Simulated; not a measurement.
# Electron bands of ZrO₂

ZrO₂, tetragonal, space group P4₂/mnm (No. 136); a = 4.851 Å and c = 3.240 Å. These bands were calculated with the PBEsol functional (a plane-wave cutoff of 600 eV and 4 × 4 × 6 k-points). Dots are the computed points. Zero is the top of the valence band.

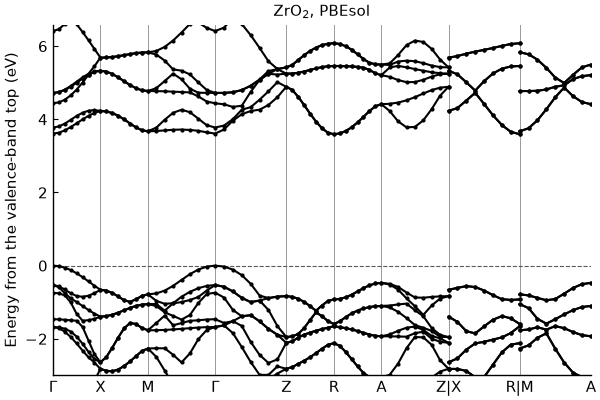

**Where on the path is the highest filled state?** At Γ.

**Where does the lowest empty state lie?** At R.

**Is the gap on this path direct, and how large is it?** Indirect, 3.59 eV; the smallest vertical gap is 3.61 eV.

PBEsol as a rule gives too small a gap, so the measured one is probably larger. This is not the usual form of ZrO₂, which has the space group P2₁/c.

The run (SCF, dense-mesh levels and bands, from a saved state, PBEsol, ZrO2, 6 atoms, k-mesh 4×4×6, cutoff 600 eV, dense mesh 10×10×16) took 9.8 s on 4 threads of Arm Neoverse V1, shared host. The earlier runs whose files it reads are not counted.
